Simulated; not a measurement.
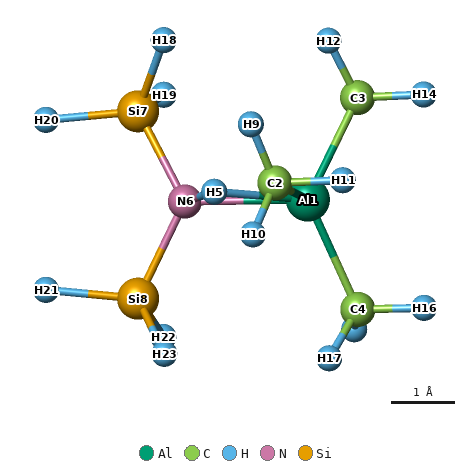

Fig. 1: The structure (ball-and-stick view, seen at a tilt; atoms are numbered from 1 in the order of the input). Sticks mark near contacts. Bond lengths as drawn: Al–C 1.96 to 2.14 Å, Al–H 1.79 Å, Al–N 1.99 Å, C–H 1.09 to 1.10 Å, H–N 1.29 Å, H–Si 1.49 Å and N–Si 1.75 Å.

## Single-point calculation of C3H16AlNSi2

- system: C3H16AlNSi2
- method: RKS PBE0-D4/def2-TZVPP

The geometry is a transition state. The reaction was set up to form Al1–N6 and C2–H5 and to break Al1–C2 and H5–N6 (atoms counted from 1 in the order of the input); sticks are drawn by distance alone. The geometry comes from this level: PBE0-D4/def2-TZVP.

**The input**
```yaml
crystal:
  periodic: [false, false, false]
  atoms:
    - {symbol: Al, position_ang: [-0.351497, -0.830000, 0.111900]}
    - {symbol: C, position_ang: [1.636397, -1.014379, 0.876708]}
    - {symbol: C, position_ang: [-0.532099, -1.846683, -1.549682]}
    - {symbol: C, position_ang: [-1.646712, -0.955746, 1.572570]}
    - {symbol: H, position_ang: [1.077645, 0.227606, 0.319715]}
    - {symbol: N, position_ang: [0.238065, 1.041710, -0.213010]}
    - {symbol: Si, position_ang: [0.661834, 1.467859, -1.852940]}
    - {symbol: Si, position_ang: [-0.323095, 2.258422, 0.907331]}
    - {symbol: H, position_ang: [2.519199, -1.057932, 0.234275]}
    - {symbol: H, position_ang: [1.919944, -0.620096, 1.855427]}
    - {symbol: H, position_ang: [1.355638, -2.064912, 1.054450]}
    - {symbol: H, position_ang: [0.354013, -1.802331, -2.189124]}
    - {symbol: H, position_ang: [-1.382338, -1.498597, -2.145867]}
    - {symbol: H, position_ang: [-0.717249, -2.903742, -1.328904]}
    - {symbol: H, position_ang: [-2.608432, -0.508812, 1.298943]}
    - {symbol: H, position_ang: [-1.847206, -2.005766, 1.812490]}
    - {symbol: H, position_ang: [-1.313968, -0.472758, 2.495588]}
    - {symbol: H, position_ang: [1.685023, 0.505768, -2.336698]}
    - {symbol: H, position_ang: [-0.521221, 1.412201, -2.750459]}
    - {symbol: H, position_ang: [1.224809, 2.843487, -1.891191]}
    - {symbol: H, position_ang: [0.338307, 3.558553, 0.619303]}
    - {symbol: H, position_ang: [-1.794904, 2.442164, 0.815386]}
    - {symbol: H, position_ang: [0.027848, 1.824086, 2.283788]}
basis:
  gaussian: {orbitals: def2-TZVPP}
hamiltonian: {xc: pbe0, dispersion: d4}
output: {orbitals: {seedname: orbitals}}
```

Run on 4 CPU threads and a GPU, shared host.

Run as:
```bash
dft run in.yaml --threads 4 --pin off --events-out ev --progress --plain --max-ram 63488MiB --backend cuda --devices 0, --max-vram 37GiB
```

**Output**
```
Functional definition: PBE0
  name "PBE0"
  cite "Adamo & Barone, J. Chem. Phys. 110, 6158 (1999) doi:10.1063/1.478522"
  cite "Perdew, Burke & Ernzerhof, Phys. Rev. Lett. 77, 3865 (1996) doi:10.1103/PhysRevLett.77.3865"
  parent pbe
  parameter a = 0.25
  parameter kappa = 0.804
  parameter beta = 0.06672455060314922
  exchange = (1 - a)*pbe_x(kappa = kappa, mu = beta*pi^2/3) + a*exact_x
  correlation = pbe_c(beta = beta)
2521 factors; their error is unknown
mean field evaluation 1: about -27183.0012 eV, gradient 9.5e1 eV
mean field evaluation 2: about -27168.6709 eV, gradient 1.2e2 eV
mean field evaluation 4: about -27202.0889 eV, gradient 7.8e0 eV
mean field evaluation 8: about -27202.2244 eV, gradient 3.9e-1 eV
mean field evaluation 16: about -27202.2564 eV, gradient 8.4e-5 eV
mean field -27202.25643194 eV, -999.6644855222 hartree, gradient 2.4e-5 eV, S^2 0.000000; 0 other end points of the search recorded, 0 dependent functions left out
reference -27202.25647900 eV, -999.6644872514 hartree; 41, 41 occupied and 433, 433 virtual orbitals, 2521 factors
Total energy: -27202.83074882 eV, -999.6855912781 hartree
```

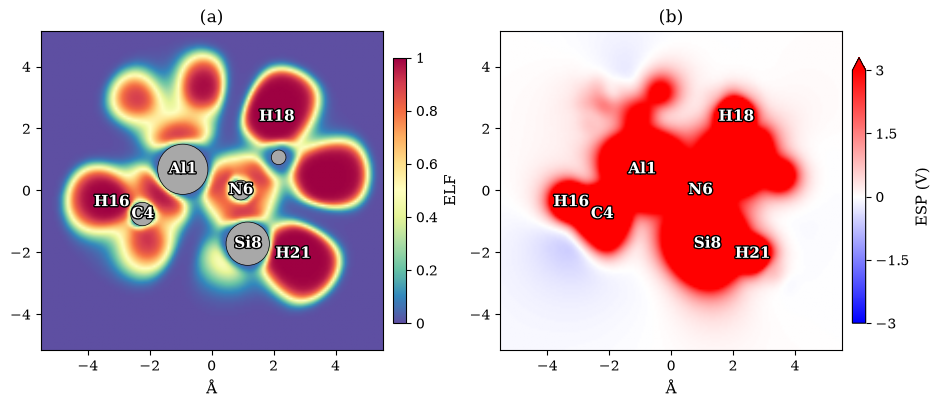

Fig. 2: (a) electron localisation function; (b) molecular electrostatic potential on the plane of atoms Al1, N6 and Si8. Grey discs, where drawn, cover atomic cores. The section cuts through Al, C, N, Si and H sites. C–Al (1.96 Å): the ELF peaks at about 0.95 between the atoms, which marks a shared but strongly polarised pair. Al–N (1.99 Å): the ELF peaks at about 0.90 in the valence shell of N, 0.7 Å from its nucleus, and is about 0.65 at the midpoint. Si–H (1.49 Å): the ELF climbs to about 1 towards the hydrogen.

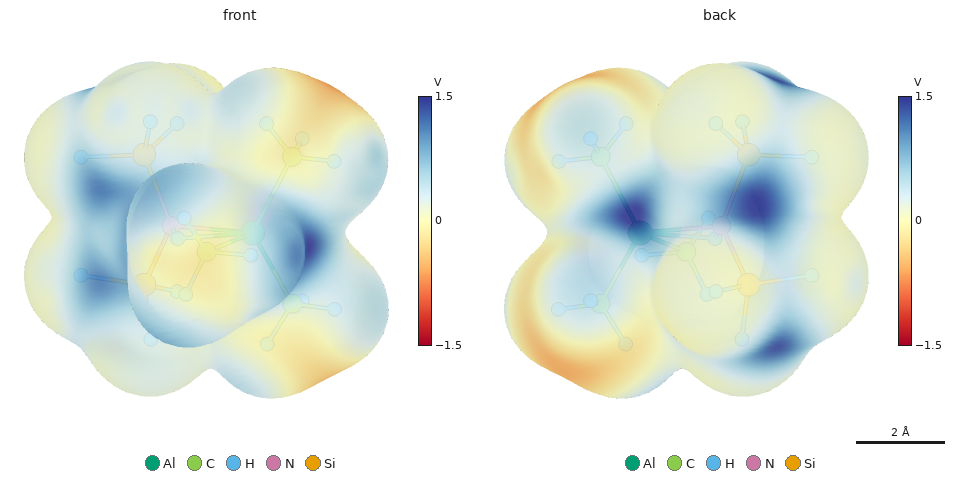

Fig. 3: The molecular electrostatic potential painted on the density surface at 0.002 e/bohr³, seen at a tilt and from behind; red is negative and blue positive.

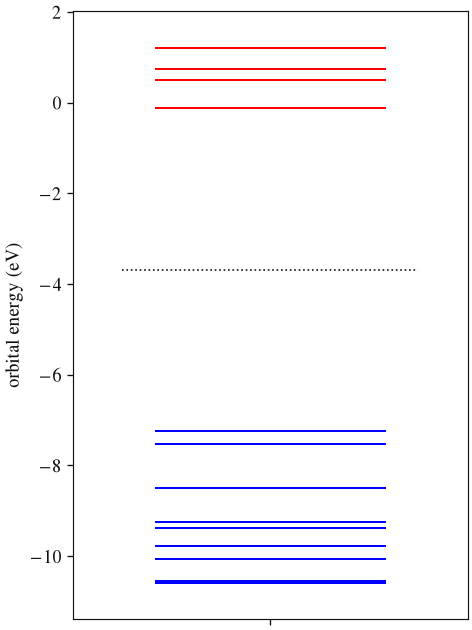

Fig. 4: Orbital energies near the frontier; the dotted line parts filled from empty levels, and levels within 0.02 eV of each other stand side by side. Highest filled −7.25 eV, lowest empty −0.13 eV, 7.12 eV apart.

**Results in brief**

| quantity | value |
| --- | --- |
| outcome | converged |
| total energy | −27202.8307 eV |
| mean-field energy | −27202.2565 eV |
| dispersion energy | −0.5743 eV |
| SCF solution under orbital rotations | stable |
| HOMO | −7.25 eV |
| LUMO | −0.13 eV |
| wall time | 1.8 s (CPU time 3.1 s) |
| peak memory | 1.1 GiB |

Hardware: one NVIDIA H100 GPU, with 4 threads of AMD EPYC 7R13. The machine and GPU were shared with other jobs. The program was a development build.
